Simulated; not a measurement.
# GdTa3O: one candidate of a structure search, part 3 of 4

The task: take a trial cell of GdTa3O to zero force and stress.

DFT PBE, scalar-relativistic, plane waves, PAW.

**4. Final relaxation**

The end of the coarse run is made exact in the group found at a tolerance of 0.06 Å and reduced to its primitive cell.

File input.yaml:

```yaml
crystal:
  lattice:
    - [4.8774659938, 0.0, 0.0]
    - [0.0, 4.8774659938, 0.0]
    - [0.0, 0.0, 4.8774659938]
  atoms:
    - { symbol: Gd, position: [0.5, 0.5, 0.5], spin: 6.88 }
    - { symbol: Ta, position: [0.5, 0.5, 0.0], spin: -0.33 }
    - { symbol: Ta, position: [0.0, 0.5, 0.5], spin: -0.33 }
    - { symbol: Ta, position: [0.5, 0.0, 0.5], spin: -0.33 }
    - { symbol: O, position: [0.0, 0.0, 0.0] }
basis:
  ecutwfc: 420
kpoints:
  mp_grid: { grid: [8, 8, 8] }
hamiltonian:
  xc: pbe
scf:
  occupations: { method: gaussian, width: 0.1 }
output:
  forces: true
  stress: true
  eigenvalues: true
  populations: true
  write_density: true
  write_potential: true
  elf: true
  volumetric_format: npy
magnetization:
  spin_polarized: true
relax:
  adjacent_minimum: "off"
  f_tol: 0.01
  max_steps: 80
  cell: { stress_tol: 0.05 }
```

Command:

```
> dft run input.yaml --threads 1 --pin off --max-ram 2560MiB --backend cpu --events-out ev --progress --plain --runs-dir out
```

The log of the run:

```text
Warning: RAYON_NUM_THREADS=1 ignored (pool sized by the plan → 1); use --threads N
Gd: projections on atomic orbitals take those of the free atom [Kr 4d10] 4f7 5s2 5p6 5d1 6s2, of charge +0.00 (hamiltonian.pseudopotentials.projection_atoms); the dataset's partial waves leave at most 2.5e-4 of an orbital's norm unspanned inside its sphere
Engine: dft, x86_64-unknown-linux-gnu
Pseudopotentials: kind: paw
Pseudopotential: Gd, paw, valence charge 18, recommended cutoff 420 eV (normal), Gd.paw
Pseudopotential: Ta, paw, valence charge 13, recommended cutoff 420 eV (normal), Ta.paw
Pseudopotential: O, paw, valence charge 6, recommended cutoff 420 eV (normal), O.paw
Functional definition: PBE
  parameter kappa = 0.804
  parameter beta = 0.06672455060314922
  exchange = pbe_x(kappa = kappa, mu = beta*pi^2/3)
  correlation = pbe_c(beta = beta)
Crystal: 5 atoms, lattice volume = 116.033 Å³
Basis set: ecut = 420 eV, 2301 PW (Γ), exchange–correlation on 72×72×72 points (8 copies of the dense FFT grid, shifted against one another)
Bands: 43, of which v1, the nominal top of the filled ones, is band 32 counted from 1 (31 counted from 0)
Symmetry: 48 space group operations
Space group: Pm-3m (ITA 221), of the structure as read, at distance tolerance 4.9e-5 Å
Magnetic group: BNS 221.92 (UNI 1594), of the structure as read, at distance tolerance 4.9e-5 Å
k-points: 35 of 512
Non-local potential: Gd, projectors of the file, l = 0: 3, l = 1: 2, l = 2: 2, l = 3: 3
Non-local potential: Ta, projectors of the file, l = 0: 3, l = 1: 2, l = 2: 2, l = 3: 1
Non-local potential: O, projectors of the file, l = 0: 2, l = 1: 2, l = 2: 1
PAW form: soft (Blöchl's): semilocal exchange-correlation on the pseudo side does not see the compensation charge
PAW one-centre angular grid: Gd, 590 points (default); XC on 64 Gauss nodes
PAW one-centre angular grid: Ta, 590 points (default); XC on 64 Gauss nodes
PAW one-centre angular grid: O, 110 points (default); XC on 64 Gauss nodes
Initial density: superposition of atomic densities (chi_scale 0.1, normalization cell, long waves kept (reshape's long-wave potential 0.05 eV rms))
Starting moments: Σ|m| = 7.87 μB on 4 of 5 sites
Initial wavefunctions: pseudopotential atomic-orbital guess
Functional: x = pbe(κ = 0.804, μ = 0.2195149727645171), c = pbe(β = 0.06672455060314922)
SCF iter   1: F=—  HF=-39715.029707 eV  |F-HF|=—  |Δ(HF+E_count)|=         —  Δρ=1.53e-1 (↑1.50e-1 ↓1.53e-1)  dr2=2.59e2  dr2_m=2.38e-1  M=5.043 μB ∫|m|=7.603 μB  β_m=0.30  ethr=3.10e-3  ⟨swp⟩=5.7  Hψ=11364  notcnv=0
Mixer restart at iter 1: flushing history
preconditioner: auto → Kerker (q_TF=auto, 2.464 Å⁻¹)  [metal: Δε(μ)=0.003 eV  Ē_g=5.283 eV  σ=0.100 eV  W_gap=0.02  n_scr=26 (ndim 8)  ℏωp=19.2 eV  f_vac=0.000  D(μ)=6.27/eV (n_scr^D=56)]
spin=Collinear: Kerker preconditioning applied to the charge; magnetization (m = ρ↑ − ρ↓) channel mixes plain (no charge-response kernel on spin).
SCF iter   2: F=—  HF=-39686.619011 eV  |F-HF|=—  |Δ(HF+E_count)|=    2.84e1  Δρ=5.66e-2 (↑5.62e-2 ↓5.66e-2)  dr2=2.75e1  dr2_m=5.72e-1  M=4.796 μB ∫|m|=7.476 μB  β_m=0.31  ethr=3.10e-3  ⟨swp⟩=4.8  Hψ=8888  notcnv=0  defer=265
SCF iter   3: F=—  HF=-39683.276880 eV  |F-HF|=—  |Δ(HF+E_count)|=    3.34e0  Δρ=4.04e-2 (↑3.07e-2 ↓4.04e-2)  dr2=1.91e1  dr2_m=2.07e-1  M=4.866 μB ∫|m|=7.682 μB  β_m=0.41  ethr=3.10e-3  ⟨swp⟩=3.5  Hψ=5760  notcnv=0  defer=271
SCF iter   4: F=—  HF=-39680.918999 eV  |F-HF|=—  |Δ(HF+E_count)|=    2.36e0  Δρ=4.50e-2 (↑3.86e-2 ↓4.50e-2)  dr2=8.49e0  dr2_m=4.30e-2  M=4.601 μB ∫|m|=7.804 μB  β_m=0.41  ethr=3.10e-3  ⟨swp⟩=4.7  Hψ=7167  notcnv=0  defer=267
SCF iter   5: F=—  HF=-39679.984655 eV  |F-HF|=—  |Δ(HF+E_count)|=   9.34e-1  Δρ=1.08e-2 (↑9.98e-3 ↓1.08e-2)  dr2=4.90e-1  dr2_m=3.21e-2  M=4.869 μB ∫|m|=7.915 μB  β_m=0.70  ethr=3.10e-3  ⟨swp⟩=2.8  Hψ=5300  notcnv=0  defer=264
SCF iter   6: F=—  HF=-39680.456175 eV  |F-HF|=—  |Δ(HF+E_count)|=   4.72e-1  Δρ=2.86e-2 (↑2.34e-2 ↓2.86e-2)  dr2=4.70e0  dr2_m=3.32e-2  M=5.337 μB ∫|m|=8.059 μB  β_m=0.77  ethr=7.78e-4  ⟨swp⟩=3.8  Hψ=6311  notcnv=0  defer=260  recentre
SCF iter   7: F=—  HF=-39680.218394 eV  |F-HF|=—  |Δ(HF+E_count)|=         —  Δρ=1.13e-2 (↑9.77e-3 ↓1.13e-2)  dr2=5.91e-1  dr2_m=4.66e-3  M=4.976 μB ∫|m|=8.084 μB  β_m=0.77  ethr=7.78e-4  ⟨swp⟩=3.2  Hψ=5505  notcnv=0  defer=255
Mixer restart at iter 7: flushing history
SCF iter   8: F=—  HF=-39680.661899 eV  |F-HF|=—  |Δ(HF+E_count)|=   4.44e-1  Δρ=3.87e-2 (↑3.34e-2 ↓3.87e-2)  dr2=8.86e0  dr2_m=4.45e-2  M=5.612 μB ∫|m|=7.973 μB  β_m=0.39  ethr=7.78e-4  ⟨swp⟩=3.8  Hψ=5508  notcnv=0  defer=253  recentre
SCF iter   9: F=—  HF=-39680.198883 eV  |F-HF|=—  |Δ(HF+E_count)|=   4.63e-1  Δρ=4.86e-3 (↑4.54e-3 ↓4.86e-3)  dr2=1.04e-1  dr2_m=1.91e-3  M=5.087 μB ∫|m|=8.086 μB  β_m=0.33  ethr=7.78e-4  ⟨swp⟩=3.5  Hψ=5728  notcnv=0  defer=248
SCF iter  10: F=—  HF=-39680.196146 eV  |F-HF|=—  |Δ(HF+E_count)|=         —  Δρ=2.83e-3 (↑2.45e-3 ↓2.83e-3)  dr2=2.15e-2  dr2_m=3.87e-3  M=5.202 μB ∫|m|=8.135 μB  β_m=0.74  ethr=1.65e-4  ⟨swp⟩=1.6  Hψ=3672  notcnv=0  defer=252
Mixer restart at iter 10: flushing history
SCF iter  11: F=—  HF=-39680.212138 eV  |F-HF|=—  |Δ(HF+E_count)|=   1.60e-2  Δρ=2.83e-3 (↑2.83e-3 ↓1.76e-3)  dr2=6.41e-3  dr2_m=4.97e-3  M=5.277 μB ∫|m|=8.164 μB  β_m=0.69  ethr=3.41e-5  ⟨swp⟩=2.8  Hψ=5732  notcnv=0  defer=252
SCF iter  12: F=—  HF=-39680.206627 eV  |F-HF|=—  |Δ(HF+E_count)|=   5.51e-3  Δρ=1.42e-3 (↑1.27e-3 ↓1.42e-3)  dr2=5.19e-3  dr2_m=8.46e-4  M=5.257 μB ∫|m|=8.176 μB  β_m=0.77  ethr=1.02e-5  ⟨swp⟩=2.6  Hψ=5878  notcnv=0  defer=248
SCF iter  13: F=—  HF=-39680.211655 eV  |F-HF|=—  |Δ(HF+E_count)|=   5.03e-3  Δρ=8.28e-4 (↑4.02e-4 ↓8.28e-4)  dr2=9.45e-4  dr2_m=2.44e-4  M=5.293 μB ∫|m|=8.193 μB  β_m=0.87  ethr=8.24e-6  ⟨swp⟩=2.1  Hψ=5295  notcnv=0  defer=248
SCF iter  14: F=—  HF=-39680.213146 eV  |F-HF|=—  |Δ(HF+E_count)|=   1.49e-3  Δρ=3.28e-4 (↑3.21e-4 ↓3.28e-4)  dr2=7.31e-5  dr2_m=9.45e-5  M=5.322 μB ∫|m|=8.206 μB  β_m=0.94  ethr=1.50e-6  ⟨swp⟩=2.0  Hψ=5313  notcnv=0  defer=250
SCF iter  15: F=—  HF=-39680.213138 eV  |F-HF|=—  |Δ(HF+E_count)|=   8.75e-6  Δρ=2.15e-4 (↑9.52e-5 ↓2.15e-4)  dr2=2.66e-5  dr2_m=2.43e-5  M=5.341 μB ∫|m|=8.213 μB  β_m=0.97  ethr=1.16e-7  ⟨swp⟩=2.7  Hψ=5266  notcnv=0  defer=250
SCF iter  16: F=—  HF=-39680.213154 eV  |F-HF|=—  |Δ(HF+E_count)|=   1.64e-5  Δρ=1.07e-4 (↑1.07e-4 ↓4.96e-5)  dr2=4.89e-6  dr2_m=5.45e-6  M=5.351 μB ∫|m|=8.217 μB  β_m=0.98  ethr=4.22e-8  ⟨swp⟩=2.6  Hψ=5258  notcnv=0  defer=246
SCF iter  17: F=—  HF=-39680.213156 eV  |F-HF|=—  |Δ(HF+E_count)|=   2.08e-6  Δρ=3.75e-5 (↑3.75e-5 ↓3.21e-5)  dr2=6.48e-6  dr2_m=2.59e-7  M=5.358 μB ∫|m|=8.218 μB  β_m=0.99  ethr=7.77e-9  ⟨swp⟩=3.4  Hψ=6149  notcnv=0  defer=246
SCF iter  18: F=—  HF=-39680.213159 eV  |F-HF|=—  |Δ(HF+E_count)|=   2.86e-6  Δρ=2.64e-5 (↑2.64e-5 ↓1.30e-5)  dr2=6.69e-7  dr2_m=3.67e-7  M=5.359 μB ∫|m|=8.217 μB  β_m=1.00  ethr=7.77e-9  ⟨swp⟩=2.0  Hψ=4108  notcnv=0  defer=246
SCF iter  19: F=—  HF=-39680.213159 eV  |F-HF|=—  |Δ(HF+E_count)|=   3.46e-9  Δρ=1.20e-5 (↑1.20e-5 ↓8.00e-6)  dr2=6.01e-7  dr2_m=2.06e-8  M=5.363 μB ∫|m|=8.218 μB  β_m=1.00  ethr=1.06e-9  ⟨swp⟩=2.6  Hψ=5201  notcnv=0  defer=246
SCF iter  20: F=—  HF=-39680.213159 eV  |F-HF|=—  |Δ(HF+E_count)|=   2.48e-7  Δρ=5.12e-6 (↑3.22e-6 ↓5.12e-6)  dr2=1.06e-7  dr2_m=4.68e-9  M=5.362 μB ∫|m|=8.217 μB  β_m=1.00  ethr=9.53e-10  ⟨swp⟩=2.2  Hψ=4068  notcnv=0  defer=242
SCF iter  21: F=—  HF=-39680.213159 eV  |F-HF|=—  |Δ(HF+E_count)|=   2.06e-8  Δρ=1.12e-6 (↑1.12e-6 ↓8.27e-7)  dr2=3.14e-9  dr2_m=4.66e-10  M=5.362 μB ∫|m|=8.217 μB  β_m=0.86  ethr=1.69e-10  ⟨swp⟩=2.0  Hψ=4211  notcnv=0  defer=242
SCF iter  22: F=-39680.213159 eV  HF=-39680.213159 eV  |F-HF|=4.55e-8  |Δ(HF+E_count)|=   1.30e-9  Δρ=2.75e-6 (↑2.13e-6 ↓2.75e-6)  dr2=4.71e-8  dr2_m=1.12e-10  M=5.362 μB ∫|m|=8.217 μB  ethr=4.99e-12  ⟨swp⟩=14.3  Hψ=23407  notcnv=0
SCF 1 converged in 22 iterations: F = -39680.213159 eV  dr2 = 4.71e-8
relax step   1: F+E_penalty+E_count = -39680.21315916 eV  Δ(F+E_penalty+E_count) = +0.000e0 eV  max|allowed force component| = 5.017e-29 eV/Å  Δτ_max = 0.0000 Å  P = -0.653 GPa  Ω = 116.033 Å³  (22 SCF iters, dr2 threshold 1.00e-7 eV, accepted)
[... 20 lines left out ...]
relax step   2: F+E_penalty+E_count = -39680.21648288 eV  Δ(F+E_penalty+E_count) = -3.324e-3 eV  max|allowed force component| = 1.676e-29 eV/Å  Δτ_max = 0.0000 Å  P = +0.123 GPa  Ω = 114.737 Å³  energy of the carried Pulay correction = +1.157e-3 eV  (10 SCF iters, dr2 threshold 5.00e-7 eV, accepted)
[... 15 lines left out ...]
relax step   3: F+E_penalty+E_count = -39680.21637814 eV  Δ(F+E_penalty+E_count) = +1.047e-4 eV  max|allowed force component| = 8.756e-30 eV/Å  Δτ_max = 0.0000 Å  P = -0.001 GPa  Ω = 114.941 Å³  energy of the carried Pulay correction = +9.742e-4 eV  (10 SCF iters, dr2 threshold 3.79e-8 eV, accepted)
[... 16 lines left out ...]
relax step   4: F+E_penalty+E_count = -39680.21533643 eV  Δ(F+E_penalty+E_count) = +1.042e-3 eV  max|allowed force component| = 1.365e-29 eV/Å  Δτ_max = 0.0000 Å  P = -0.014 GPa  Ω = 114.941 Å³  stress off target by 1.38e-2 GPa  SCF on the basis re-selected at this cell (its energy is not comparable with the rows above)  (11 SCF iters)
basis re-selected at this cell: Δ(F+E_penalty+E_count) = +1.042e-3 eV, ΔP = -0.013 GPa vs the last step (what re-selecting the basis moved, of the pressure what is left beyond the Pulay correction that the steps carried, after the strain that the cell walked since its last selection, with what the two solves' SCF thresholds leave and, on support functions, any second-order correction that the steps lacked; it is no measure of the basis error at this ecutwfc). This SCF's stress stands 1.38e-2 GPa from its target on what of the cell is left free (relax.cell.stress_tol is 5.00e-2 GPa) and its largest allowed force component is 1.36e-29 eV/Å (relax.f_tol is 1.00e-2 eV/Å): within both
SCF converged after 11 iterations
Magnetization: 5.3353 μB (34.1677 up, 28.8323 down)
Absolute magnetization: 8.1518 μB (∫|ρ↑−ρ↓|, with the PAW one-centre terms)
Spin contamination: 1.2433 ħ² per cell (⟨S²⟩ above its minimum at these occupations)
Per-site moments (μB) at R_I (Å): [(6.268246728081269, 1.0028112084107719), (-0.2537558504569066, 1.0028112084107719), (-0.25375585045690396, 1.0028112084107719), (-0.25375585045690724, 1.0028112084107719), (0.3565398399705593, 1.4181892114342656)]
Free energy (F): -39680.215336 eV
Harris-Foulkes:  -39680.215336 eV  (|F-HF|=7.28e-12)
Internal energy: -39680.175800 eV  (E = F + TS)
E sigma→0 (E₀):  -39680.195568 eV
Entropy (-TS):   -0.039536 eV (-7.907 meV/atom)
Fermi energy:    11.644405 eV
--- Per-component energies (eV) ---
  E_band       = -610.339037
  E_kinetic    = 1680.811779
  E_local      = -5982.832023  (includes V_loc(G=0)·N_el)
  E_nonlocal   = 382.604364
  E_hartree    = 2369.346894
  E_xc         = -959.192138
  E_vxc        = -955.366304  (∫ρ·V_xc dr)
  E_paw        = -31793.921521  (= ΣΔE_a)
  E_vpaw       = -474.253175  (= ΣTr[D̂ρ^β])
  E_aug_tail   = 0.002547  (compensation charges beyond the density's cutoff)
  E_ewald      = -5376.995701
  E_smearing   = -0.039536  (= −TS)
  E_closure    = 0.000000  (closes the sum)
  Σ components = -39680.215336   (vs F -39680.215336, Δ=0.00e0)
--- Forces (eV/Å), atoms counted from 1 ---
  atom   1  Gd     0.00000000     0.00000000     0.00000000
  atom   2  Ta     0.00000000     0.00000000     0.00000000
  atom   3  Ta     0.00000000    -0.00000000     0.00000000
  atom   4  Ta     0.00000000     0.00000000     0.00000000
  atom   5  O     -0.00000000     0.00000000    -0.00000000
  max |Σ_I F_I| component: 3.76e-29 eV/Å
--- Stress (GPa, compression-positive) ---
       -0.013848      -0.000000      -0.000000
        0.000000      -0.013848      -0.000000
       -0.000000      -0.000000      -0.013848
  P = ⅓ Tr σ = -0.0138 GPa (-0.138 kbar)
--- Band table (eV; the first three rows and the last of 70) ---
  k-point 0 ↑: bands = ["-56.8383", "-56.8219", "-56.8219", "-31.8216", "-23.6028", "-23.6028", "-23.6028", "-23.2810", "-23.2810", "-23.2810", "-23.2631", "-23.2631", "-23.2631", "-9.2138", "-9.2138", "-9.2138", "-4.7331", "7.0961", "7.9343", "7.9343", "7.9343", "8.7610", "8.7796", "8.7796", "8.7796", "8.7838", "8.7838", "8.7838", "8.8156", "8.8156", "9.6879", "9.6879", "9.6879", "10.5732", "10.5732", "11.3571", "13.0389", "13.0389", "13.0389", "14.7084", "14.7084", "14.7084", "14.8131"]
[... 3 lines left out ...]
--- Relaxed structure (3 steps of the walk, 3 accepted, 1 SCFs on fresh bases) ---
  F+E_penalty+E_count = -39680.21533643 eV   max|allowed force component| = 1.365e-29 eV/Å   (the final SCF, on the basis selected at the relaxed cell)
  cell:  # Å, volume = 114.9412 Å³
    - [4.862114949870408, 3.530871564709932e-34, 3.209883240645393e-34]
    - [3.530871564709932e-34, 4.862114949870408, 0.0]
    - [3.209883240645393e-34, 0.0, 4.862114949870408]
  atoms:
    - { symbol: Gd, position: [0.5, 0.5, 0.5] }
    - { symbol: Ta, position: [0.5, 0.5, -2.0565771530744427e-38] }
    - { symbol: Ta, position: [5.347100599092004e-37, 0.5, 0.5] }
    - { symbol: Ta, position: [0.5, 9.25459719006981e-38, 0.5] }
    - { symbol: O, position: [-2.9614711005927198e-36, -5.758416028496261e-37, 3.0848657295368726e-38] }
--- Löwdin populations: 5 sites ---
  site symbol       q [e]    m [muB]
     0     Gd     19.4032     6.4981
     1     Ta     12.2564    -0.4997
     2     Ta     12.2564    -0.4997
     3     Ta     12.2564    -0.4997
     4      O      6.5979     0.3801
  spilling = 0.003645 (of n_electrons = 63.000000)
```

Run time: 2.2 min. Hardware: 1 thread of Intel Xeon Platinum 8259CL at 2.50GHz (Skylake/Cascade Lake), shared host; peak memory 0.67 GiB.

Step by step:

| step | E - E(step 1) (eV/cell) | largest force component (eV/Å) | pressure (GPa) | volume (Å³) |
| --- | --- | --- | --- | --- |
| 1 | 0.0000 | 0.0000 | -0.65 | 116.03 |
| 2 | -0.0033 | 0.0000 | 0.12 | 114.74 |
| 3 | -0.0032 | 0.0000 | 0.00 | 114.94 |
| 4 | -0.0022 | 0.0000 | -0.01 | 114.94 |

Step 1 is the start. Step 4 repeats the geometry before it on a plane-wave basis chosen anew for that cell, so its energy need not be comparable with the rows above.

|  | before | after | change |
| --- | --- | --- | --- |
| a (Å) | 4.877 | 4.862 | -0.3 % |
| b (Å) | 4.877 | 4.862 | -0.3 % |
| c (Å) | 4.877 | 4.862 | -0.3 % |
| volume (Å³/atom) | 23.21 | 22.99 | -0.9 % |
| shortest distance (Å) | 2.439 | 2.431 | -0.3 % |
| space group (0.01 Å) | Pm-3m | Pm-3m | same |

Forces and stress were held to the start's 48 operations: a distortion of lower symmetry was not tested.

Per atom:

| atom | moment in the atom's sphere (μB) | Löwdin electrons |
| --- | --- | --- |
| Gd1 | 6.27 | 19.40 |
| Ta2 | -0.25 | 12.26 |
| Ta3 | -0.25 | 12.26 |
| Ta4 | -0.25 | 12.26 |
| O5 | 0.36 | 6.60 |

The Löwdin counts miss 0.23 of the 63 electrons, which the atomic orbitals do not span, so they are no charges.

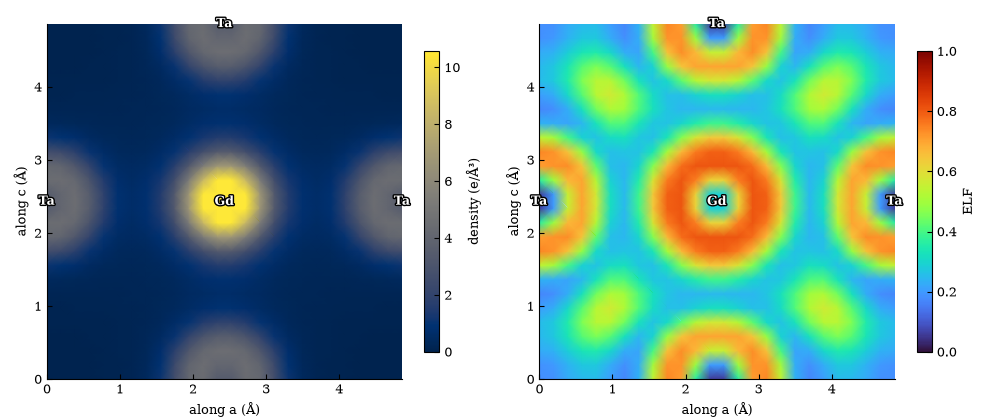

Density (left) and ELF (right) in a lattice plane of the grid's cell (edges 4.86 and 4.86 Å, at 0.500 of the third edge), which holds Gd and Ta. Only atoms in the plane are labelled; the density scale stops at 10.57 e/Å³. Both are smooth fields of the valence electrons: close to the nuclei they are not physical.

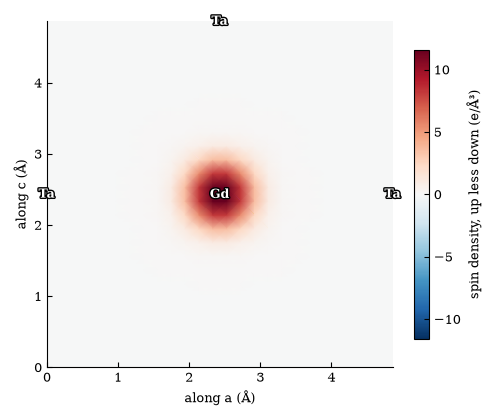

Spin density in a lattice plane of the grid's cell (edges 4.86 and 4.86 Å, at 0.500 of the third edge), which holds Gd and Ta.

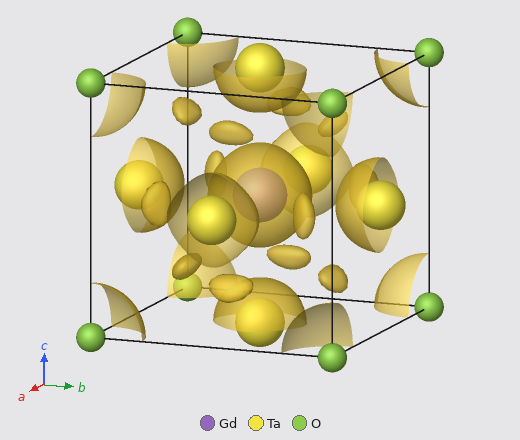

Surface of ELF = 0.51, drawn in one cell.

The highest ELF values outside the cores: 0.83 in the shell around O, 0.6 Å from O; 0.57 between the atoms, 1.8 Å from Ta.

(Part 3 of 4 ends here.)
